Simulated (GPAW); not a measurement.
## Cu K-edge XANES of Cu2Se (Berzelianite, F-43m)

What does one-electron theory with a core hole give for the Cu K edge of Cu2Se (Berzelianite, F-43m)?

Calculated with GPAW 26.7.0; X-ray absorption from dipole matrix elements to empty bands, plane-wave PAW PBE.

The database entry behind the starting cell is an old determination (1945), so it need not match the best structure at ambient conditions.

### 1. The structure

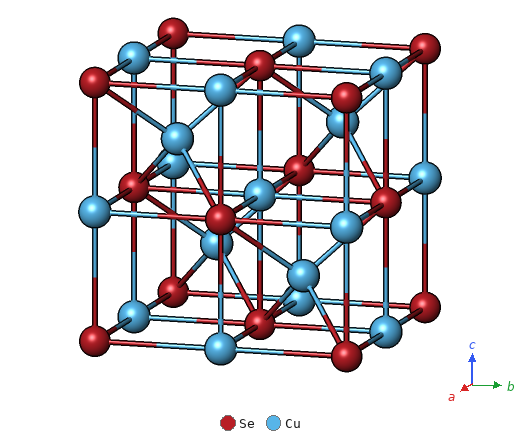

The starting structure, seen slightly off an axis (selenium red, copper blue). This picture shows the conventional cell, with its axes. Some periodic images of atoms are drawn too.

As a file:

```
Se Cu
1.0
     0.00000    2.92000    2.92000
     2.92000    0.00000    2.92000
     2.92000    2.92000    0.00000
Se Cu
1 2
Direct
  0.00000 0.00000 0.00000
  0.50000 0.50000 0.50000
  0.75000 0.75000 0.75000
```

### 2. The field without a hole

The ground state comes first: it tells whether the system has a gap, which decides how the excited electron is treated.

Contents of scf.py:

```python
import numpy as np
from ase import Atoms
from ase.parallel import parprint, paropen
from gpaw import GPAW, PW, FermiDirac, Mixer, MixerDif, setup_paths
from gpaw.test import gen
setup_paths.insert(0, '.')
gen('Cu', name='nch1s', xcname='PBE', corehole=(1, 0, 0), write_xml=True)
from gpaw.mpi import world
world.barrier()

atoms = Atoms('SeCu2',
    cell=[[0, 2.92, 2.92],
     [2.92, 0, 2.92],
     [2.92, 2.92, 0]],
    scaled_positions=[[0, 0, 0],
     [0.5, 0.5, 0.5],
     [0.75, 0.75, 0.75]],
    pbc=True)
atoms.calc = calc = GPAW(legacy_gpaw=True, mode=PW(430), xc='PBE', setups={1: 'nch1s'},
    kpts={'size': (7, 7, 7), 'gamma': True}, occupations=FermiDirac(0.05),
    charge=0, mixer=Mixer(0.1, 5, 50), maxiter=150,
    convergence={'density': 0.0001}, txt='scf.txt')
energy = atoms.get_potential_energy() + calc.get_reference_energy()
ef = calc.get_fermi_level()
out = dict(energy=energy, fermi=ef, forces=atoms.get_forces().tolist())
parprint(f'all-electron energy {energy:.4f} eV, Fermi level {ef:.4f} eV')
ev = np.array([[calc.get_eigenvalues(k, s) for k in range(len(calc.get_ibz_k_points()))] for s in range(calc.get_number_of_spins())])
out['homo'], out['lumo'], out['counts'] = ev[ev < ef].max(), ev[ev > ef].min(), sorted(set((ev < ef).sum((0, 2)).tolist()))
out['filled'] = (ev[:, 0] < ef).sum(1).tolist()
import json
with paropen('out.json', 'w') as f:
    json.dump(out, f)
```

Started as:

```bash
OMP_NUM_THREADS=1 mpirun -n 4 gpaw python scf.py
```

Numbers of over 12 decimals in the logs are rounded to 6 here.

Log:

```text
Input parameters:
  convergence: {density: 0.0001}
  kpts: {gamma: True,
         size: (7, 7, 7)}
  maxiter: 150
  mixer: {backend: pulay,
          beta: 0.1,
          method: separate,
          nmaxold: 5,
          weight: 50}
  mode: {ecut: 430.0,
         name: pw}
  occupations: {fixmagmom: False,
                name: fermi-dirac,
                width: 0.05}
  setups: {1: nch1s}
  xc: PBE

Initialize ...

[... PAW data sets ...]

Reference energy: -156146.436486  # eV

Spin-paired calculation

[... convergence settings ...]
Symmetries present (total): 24
  [... symmetry matrices ...]

343 k-points: 7 x 7 x 7 Monkhorst-Pack grid
20 k-points in the irreducible part of the Brillouin zone
       k-points in crystal coordinates                weights
   0:     0.00000000    0.00000000    0.00000000          1/343
   1:     0.14285714    0.14285714    0.00000000          6/343
   2:     0.14285714    0.14285714    0.14285714          8/343
   3:     0.28571429    0.14285714    0.14285714         12/343
   4:     0.28571429    0.28571429    0.00000000          6/343
   5:     0.28571429    0.28571429    0.14285714         24/343
   6:     0.28571429    0.28571429    0.28571429          8/343
   7:     0.42857143   -0.28571429   -0.28571429         12/343
   8:     0.42857143    0.28571429   -0.42857143         48/343
   9:     0.42857143    0.28571429   -0.28571429         24/343
          ...
  19:     0.42857143    0.42857143    0.42857143          8/343

Wave functions: Plane wave expansion
  Cutoff energy: 430.000 eV
  Number of coefficients (min, max): 965, 1018
  Pulay-stress correction: 0.000000 eV/Ang^3 (de/decut=0.000000)
  Using FFTW library
  Wavefunction extrapolation:
    Improved wavefunction reuse through dual PAW basis

Occupation numbers: Fermi-Dirac:
  width: 0.0500  # eV

Eigensolver
   Davidson(niter=2)

Densities:
  Coarse grid: 20*20*20 grid
  Fine grid: 40*40*40 grid
  Total Charge: 0.000000

Density mixing:
  Method: separate
  Backend: pulay
  Linear mixing parameter: 0.1
  old densities: 5
  Width of damping distribution: 1.1
  Damping of long wavelength oscillations: 50

[... Hamiltonian set-up ...]
Number of atoms: 3
Number of atomic orbitals: 22
Number of bands in calculation: 21
Number of valence electrons: 28
Bands to converge: occupied

... initialized

Initializing position-dependent things.

Density initialized from atomic densities
Creating initial wave functions:
  21 bands from LCAO basis set

                     Cu

                Cu

       Se

Atomic positions and initial magnetic moments

Positions:
   0 Se     0.000000    0.000000    0.000000    ( 0.0000,  0.0000,  0.0000)
   1 Cu     2.920000    2.920000    2.920000    ( 0.0000,  0.0000,  0.0000)
   2 Cu     4.380000    4.380000    4.380000    ( 0.0000,  0.0000,  0.0000)

Unit cell:
           periodic     x           y           z      points  spacing
  1. axis:    yes    0.000000    2.920000    2.920000    20     0.1686
  2. axis:    yes    2.920000    0.000000    2.920000    20     0.1686
  3. axis:    yes    2.920000    2.920000    0.000000    20     0.1686

  Lengths:   4.129504   4.129504   4.129504
  Angles:   60.000000  60.000000  60.000000

Effective grid spacing dv^(1/3) = 0.1839

iter:   1   -11.725975
iter:   2   -10.827912   -1.72  -1.34
iter:   3   -10.603145   -1.76  -1.52
iter:   4   -10.590728   -2.63  -1.67
iter:   5   -10.579290   -3.31  -1.96
iter:   6   -10.578124c  -4.01  -2.89
iter:   7   -10.578696c  -3.88  -2.91
iter:   8   -10.577911c  -4.25  -3.11
iter:   9   -10.577930c  -5.78  -3.78
iter:  10   -10.577910c  -6.55  -3.93
iter:  11   -10.577890c  -6.00  -4.00
iter:  12   -10.577890c  -7.47c -4.39c

Converged after 12 iterations.

Dipole moment: (2.318271, 2.318271, 2.318271) |e|*Ang

Energy contributions relative to reference atoms: (reference = -156146.436486)

Kinetic:        -10.343103
Potential:       +6.751301
External:        +0.000000
XC:              -7.224887
Entropy (-ST):   -0.005085
Local:           +0.241342
SIC:             +0.000000
--------------------------
Free energy:    -10.580433
Extrapolated:   -10.577890

Showing only first 2 kpts
 Kpt  Band  Eigenvalues  Occupancy
  0    12      6.53939    1.97650
  0    13      6.53939    1.97649
  0    14      6.53939    1.97649
  0    15     12.12744    0.00000

  1    12      6.30971    1.99976
  1    13      6.30971    1.99976
  1    14      7.57218    0.00000
  1    15     10.90904    0.00000

Fermi level: 6.76099

No gap
No difference between direct/indirect transitions

Forces in eV/Ang:
  0 Se    0.00000    0.00000    0.00000
  1 Cu    0.00000   -0.00000    0.00000
  2 Cu    0.00000   -0.00000   -0.00000
Scalar-relativistic atomic PBE calculation for Cu (Copper, Z=29)
Core hole in 1s state (1s occupation: 2.0)
600 radial gridpoints.
|------------------------------------------------|
|------------------------------------------------|
[... the atom generator's iteration count ...]

Energy contributions:
-------------------------
Kinetic:    +1678.611141
XC:           -67.527614
Potential:  -3265.591404
-------------------------
Total:      -1654.507877

state      eigenvalue         ekin         rmax
-----------------------------------------------
1s^2.0 :  -325.121997   419.986041        0.034
2s^2.0 :   -39.032692    78.951233        0.197
2p^6.0 :   -33.699602    76.932155        0.158
3s^2.0 :    -4.213622    17.275202        0.613
3p^6.0 :    -2.651474    15.140742        0.619
3d^10.0:    -0.185175     9.262459        0.603
4s^1.0 :    -0.169359     1.124220        2.272
4p^0.0 :    -0.025646     0.342859        3.660
-----------------------------------------------
(units: Bohr and Hartree)

Generating PAW setup
Kinetic energy of the core from tauc = 1599.969938459646
Cutoffs:
rc(s)=2.200
rc(p)=2.200
rc(d)=2.000
rc(vbar)=1.800
rc(comp)=2.000
rc(nct)=2.200

Kinetic energy of the core states: 1584.862336
Charge: 0.0
Core electrons: 18.0
Valence electrons: 11.0
Pseudo-core charge: 0.379143
Shape function alpha=2.500
Pseudo-electron charge 4.194501
state    eigenvalue         norm
--------------------------------
4s(1) :    -0.169359     1.055123
*s    :     0.830641
4p(0) :    -0.025646     1.001365
*p    :     0.974354
3d(10):    -0.185175     0.276023
*d    :     0.814825
--------------------------------

Diagonalizing with gridspacing h=0.050

state   all-electron     PAW
-------------------------------
4s:      -0.169359    -0.169444
4p:      -0.025646    -0.025509
3d:      -0.185175    -0.185614
*f:                    0.070264
-------------------------------
all-electron energy -156157.0144 eV, Fermi level 6.7610 eV
```

The job ended after 5.4 s (4 MPI ranks of Arm Neoverse V2, shared host; peak memory 0.17 GiB; 21 s of CPU time).

The mesh shows no gap, so the system is treated as a metal and the core electron is put at the Fermi level (neutral cell).

### 3. Spectrum without a core hole, Cu atom 2

Without a hole the spectrum is the empty density of states of the right symmetry on the absorber, weighted by matrix elements. It needs only the small cell and serves as the baseline. The data set with a hole of occupation 0 only carries the core orbital.

The absorber has 4 Cu at 2.53 Å and 6 Se at 2.92 Å (10-fold, site symmetry -43m).

Contents of xas.py:

```python
import numpy as np
from ase import Atoms
from ase.parallel import parprint, paropen
from gpaw import GPAW, PW, FermiDirac, Mixer, MixerDif, setup_paths
from gpaw.test import gen
setup_paths.insert(0, '.')
gen('Cu', name='nch1s', xcname='PBE', corehole=(1, 0, 0), write_xml=True)
from gpaw.mpi import world
world.barrier()

atoms = Atoms('SeCu2',
    cell=[[0, 2.92, 2.92],
     [2.92, 0, 2.92],
     [2.92, 2.92, 0]],
    scaled_positions=[[0, 0, 0],
     [0.5, 0.5, 0.5],
     [0.75, 0.75, 0.75]],
    pbc=True)
atoms.calc = calc = GPAW(legacy_gpaw=True, mode=PW(430), xc='PBE', setups={1: 'nch1s'},
    kpts={'size': (10, 10, 10), 'gamma': True}, occupations=FermiDirac(0.1),
    charge=0, mixer=Mixer(0.1, 5, 50), maxiter=150,
    convergence={'density': 0.0001}, txt='scf.txt')
energy = atoms.get_potential_energy() + calc.get_reference_energy()
ef = calc.get_fermi_level()
out = dict(energy=energy, fermi=ef, forces=atoms.get_forces().tolist())
parprint(f'all-electron energy {energy:.4f} eV, Fermi level {ef:.4f} eV')
ev = np.array([[calc.get_eigenvalues(k, s) for k in range(len(calc.get_ibz_k_points()))] for s in range(calc.get_number_of_spins())])
out['homo'], out['lumo'], out['counts'] = ev[ev < ef].max(), ev[ev > ef].min(), sorted(set((ev < ef).sum((0, 2)).tolist()))
out['filled'] = (ev[:, 0] < ef).sum(1).tolist()

from ase.units import Ha
from gpaw.xas import dipole_matrix_elements
nb = int(calc.get_number_of_electrons() / 2) + 33
top = nb
nscf = calc.fixed_density(kpts={'size': (8, 8, 8), 'gamma': True},
    convergence={'eigenstates': 1.0}, txt='nscf.txt')
nscf.diagonalize_full_hamiltonian(nbands=nb)
cell = atoms.cell.array
ops = [cell.T @ U.T @ np.linalg.inv(cell.T) for U in nscf.wfs.kd.symmetry.op_scc]
E = np.arange(-25, 34, 0.1)
fwhm = np.interp(E, [4, 25], [1.55, 3.5])
Y, X, zero, highest = 0, 0, 1e9, 1e9
for spin in range(nscf.get_number_of_spins()):
    wfs = nscf.wfs
    A = dipole_matrix_elements(wfs.setups[1])
    eps = np.zeros((wfs.kd.nibzkpts, nb))
    d = np.zeros((3, A.shape[1], wfs.kd.nibzkpts, nb), complex)
    for kpt in wfs.kpt_u:
        if kpt.s == spin and 1 in kpt.P_ani:
            eps[kpt.k] = kpt.eps_n * Ha
            d[:, :, kpt.k] = (kpt.weight * wfs.nspins / 2) ** 0.5 * np.inner(A, kpt.P_ani[1])
    world.sum(eps)
    world.sum(d)
    T = np.einsum('amkn,bmkn->abkn', d, d.conj()).real
    T = sum(np.einsum('ai,ijkn,bj->abkn', R, T, R) for R in ops) / len(ops)
    empty = eps > ef
    zero, highest = min(zero, eps[empty].min()), min(highest, eps[:, top - 1].min())
    lines = [(eps, T, empty)] if spin == 0 else lines + [(eps, T, empty)]
for eps, T, empty in lines:
    f = np.einsum('aakn->akn', T).reshape(3, -1)
    x = eps.ravel() - zero
    w = np.interp(x, E, fwhm) / 2.35482
    g = np.exp(-0.5 * ((E[:, None] - x) / w) ** 2) / (w * (2 * np.pi) ** 0.5)
    Y = Y + (f * empty.ravel()) @ g.T
    X = X + (f * ~empty.ravel()) @ g.T
out.update(E=E.round(2).tolist(), xas=Y.tolist(), xes=X.tolist(), zero=zero, valid=highest - zero, nk=len(eps), nb=nb)
for i in range(0, len(E), 10):
    parprint(f'{E[i]:7.2f}', *(f'{v:10.3e}' for v in Y[:, i]))
import json
with paropen('out.json', 'w') as f:
    json.dump(out, f)
```

Started as:

```bash
OMP_NUM_THREADS=1 mpirun -n 4 gpaw python xas.py
```

Log:

```text
Input parameters:
  convergence: {density: 0.0001}
  kpts: {gamma: True,
         size: (10, 10, 10)}
  maxiter: 150
  mixer: {backend: pulay,
          beta: 0.1,
          method: separate,
          nmaxold: 5,
          weight: 50}
  mode: {ecut: 430.0,
         name: pw}
  occupations: {fixmagmom: False,
                name: fermi-dirac,
                width: 0.1}
  setups: {1: nch1s}
  xc: PBE

Initialize ...

[...]
*d    :     0.814825
--------------------------------

Diagonalizing with gridspacing h=0.050

state   all-electron     PAW
-------------------------------
4s:      -0.169359    -0.169444
4p:      -0.025646    -0.025509
3d:      -0.185175    -0.185614
*f:                    0.070264
-------------------------------
all-electron energy -156157.0210 eV, Fermi level 6.8372 eV
[...]
32.00  1.877e-07  1.877e-07  1.877e-07
  33.00  1.790e-07  1.790e-07  1.790e-07
[key lines of the parts left out:]
Converged after 11 iterations.
Dipole moment: (2.318704, 2.318704, 2.318704) |e|*Ang
Free energy:    -10.592750
Fermi level: 6.83717
```

Elapsed: 24 s, on 4 MPI ranks; peak memory 0.31 GiB.

The Cu K spectrum, Cu atom 2, no core hole (energy from the lowest empty level; intensity scaled to a mean of 1 over the first 20 eV):

```tsv
E (eV)	intensity
-2.0	0.00
-0.5	0.02
1.0	0.31
2.5	0.48
4.0	1.08
5.5	1.32
7.0	1.19
8.5	1.08
10.0	0.94
11.5	0.95
13.0	0.88
14.5	0.94
16.0	1.11
17.5	1.27
19.0	1.49
20.5	1.40
22.0	0.99
23.5	0.86
25.0	0.91
26.5	1.01
28.0	1.10
29.5	1.16
31.0	1.18
```

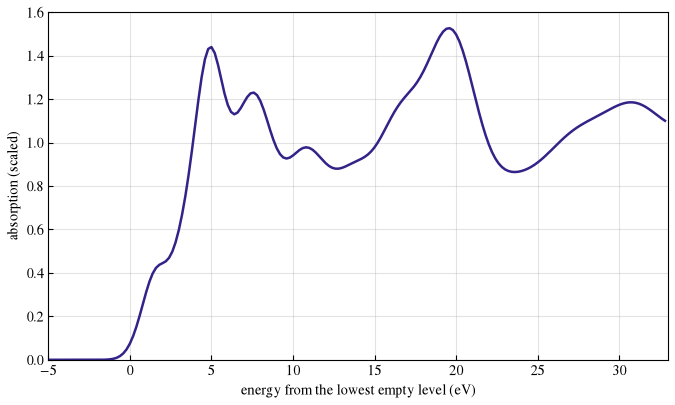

The Cu K edge, Cu atom 2, no core hole: main maxima at 5.0, 7.6 and 19.6 eV.

Main maxima below 30 eV (height): 5.0 eV (1.44), 7.6 eV (1.23), 10.8 eV (0.98) and 19.6 eV (1.53). A K edge sees empty p states on the absorber.

The same matrix elements for filled bands give the Cu K emission of Cu atom 2 (ground-state approximation; energy from the lowest empty level, largest value 1):

```tsv
E (eV)	emission
-24.0	0.00
-22.5	0.00
-21.0	0.00
-19.5	0.00
-18.0	0.00
-16.5	0.00
-15.0	0.02
-13.5	0.10
-12.0	0.00
-10.5	0.00
-9.0	0.00
-7.5	0.08
-6.0	0.59
-4.5	0.96
-3.0	0.99
-1.5	0.74
0.0	0.20
1.5	0.00
3.0	0.00
```

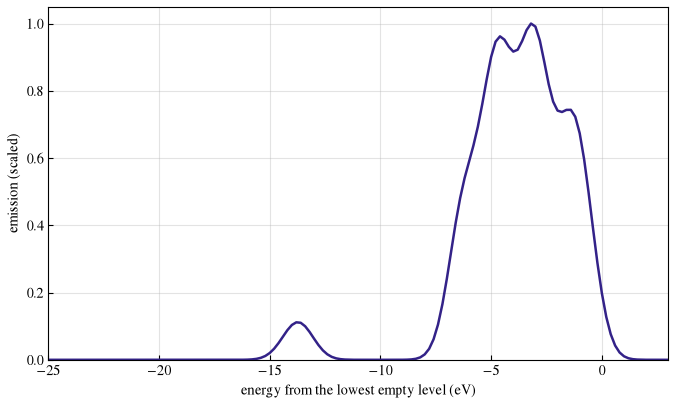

X-ray emission from the filled bands.

Emission maxima: -13.8 eV (0.11) and -3.2 eV (1.00).

### 4. Spectrum without a core hole, Cu atom 3

This cheap baseline ignores the attraction of the hole: it shows the absorber's empty states as they are in the ground state. The data set with a hole of occupation 0 only carries the core orbital.

The absorber has 1 Cu at 2.53 Å, 3 Se at 2.53 Å, 2 Cu at 2.53 Å, 1 Se at 2.53 Å and 1 Cu at 2.53 Å (cubic, site symmetry -43m).

Edit xas.py of step 3 so:

```diff
@@ -18,3 +18,3 @@
     pbc=True)
-atoms.calc = calc = GPAW(legacy_gpaw=True, mode=PW(430), xc='PBE', setups={1: 'nch1s'},
+atoms.calc = calc = GPAW(legacy_gpaw=True, mode=PW(430), xc='PBE', setups={2: 'nch1s'},
     kpts={'size': (10, 10, 10), 'gamma': True}, occupations=FermiDirac(0.1),
@@ -44,3 +44,3 @@
     wfs = nscf.wfs
-    A = dipole_matrix_elements(wfs.setups[1])
+    A = dipole_matrix_elements(wfs.setups[2])
     eps = np.zeros((wfs.kd.nibzkpts, nb))
@@ -48,5 +48,5 @@
     for kpt in wfs.kpt_u:
-        if kpt.s == spin and 1 in kpt.P_ani:
+        if kpt.s == spin and 2 in kpt.P_ani:
             eps[kpt.k] = kpt.eps_n * Ha
-            d[:, :, kpt.k] = (kpt.weight * wfs.nspins / 2) ** 0.5 * np.inner(A, kpt.P_ani[1])
+            d[:, :, kpt.k] = (kpt.weight * wfs.nspins / 2) ** 0.5 * np.inner(A, kpt.P_ani[2])
     world.sum(eps)
```

Log:

```text
Input parameters:
  convergence: {density: 0.0001}
  kpts: {gamma: True,
         size: (10, 10, 10)}
  maxiter: 150
  mixer: {backend: pulay,
          beta: 0.1,
          method: separate,
          nmaxold: 5,
          weight: 50}
  mode: {ecut: 430.0,
         name: pw}
  occupations: {fixmagmom: False,
                name: fermi-dirac,
                width: 0.1}
  setups: {2: nch1s}
  xc: PBE

Initialize ...

[...]
*d    :     0.814825
--------------------------------

Diagonalizing with gridspacing h=0.050

state   all-electron     PAW
-------------------------------
4s:      -0.169359    -0.169444
4p:      -0.025646    -0.025509
3d:      -0.185175    -0.185614
*f:                    0.070264
-------------------------------
all-electron energy -156157.0210 eV, Fermi level 6.8372 eV
[...]
32.00  1.726e-07  1.726e-07  1.726e-07
  33.00  1.644e-07  1.644e-07  1.644e-07
[key lines of the parts left out:]
Converged after 11 iterations.
Dipole moment: (2.318704, 2.318704, 2.318704) |e|*Ang
Free energy:    -10.592750
Fermi level: 6.83717
```

Wall time 25 s (4 MPI ranks); peak memory 0.31 GiB; 98 s of CPU time.

The Cu K spectrum, Cu atom 3, no core hole (energy from the lowest empty level; intensity scaled to a mean of 1 over the first 20 eV):

```tsv
E (eV)	intensity
-2.0	0.00
-0.5	0.04
1.0	0.31
2.5	0.32
4.0	0.84
5.5	1.09
7.0	0.75
8.5	0.86
10.0	0.93
11.5	1.51
13.0	1.46
14.5	1.17
16.0	1.23
17.5	1.37
19.0	1.22
20.5	1.10
22.0	1.04
23.5	1.05
25.0	1.08
26.5	1.13
28.0	1.10
29.5	1.06
31.0	1.08
```

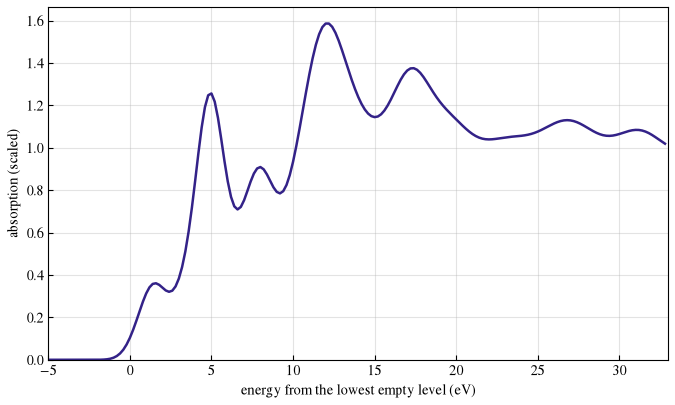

The Cu K edge, Cu atom 3, no core hole: main maxima at 5.0, 12.0 and 17.4 eV.

Main maxima below 30 eV (height): 1.6 eV (0.36), 5.0 eV (1.26), 8.0 eV (0.91), 12.0 eV (1.59), 17.4 eV (1.38) and 26.8 eV (1.13). 

The same matrix elements for filled bands give the Cu K emission of Cu atom 3 (ground-state approximation; energy from the lowest empty level, largest value 1):

```tsv
E (eV)	emission
-24.0	0.00
-22.5	0.00
-21.0	0.00
-19.5	0.00
-18.0	0.00
-16.5	0.00
-15.0	0.02
-13.5	0.16
-12.0	0.01
-10.5	0.00
-9.0	0.00
-7.5	0.07
-6.0	0.36
-4.5	0.89
-3.0	0.99
-1.5	0.49
0.0	0.17
1.5	0.00
3.0	0.00
```

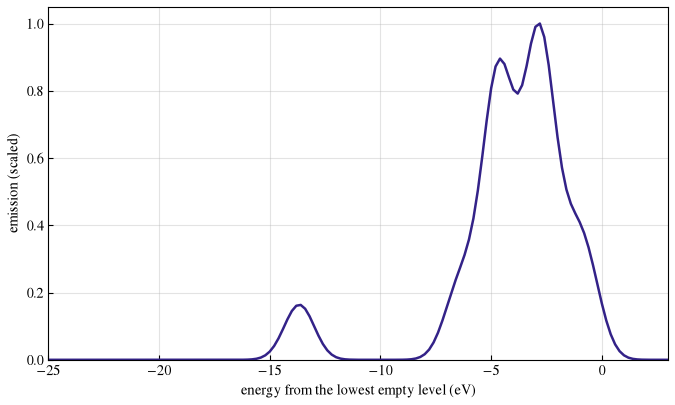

X-ray emission from the filled bands.

Emission maxima: -13.6 eV (0.16), -4.6 eV (0.90) and -2.8 eV (1.00).

(Continued in part 2 of 4.)

[Banner, clock and machine lines of the logs are left out without a mark of their own.]

[Logs are printed without paths, hosts, clocks, repeated set-up lines and the standing remarks that a program may print on its own settings, such as how far it seeks lower states.]

[Hosts, paths, dates, database ids (printed as entryN), source tags and the programs' standing remarks are cut or masked in the printed files.]

[Lists of maxima count a maximum above −3 eV only where it reaches 4 % of the highest in the window and stands out from its surroundings by 2 % of it (1.5 % where it reaches 55 %); shoulders and weaker maxima are passed over, and of the rest the first, up to two pre-edge ones and the few strongest are named.]
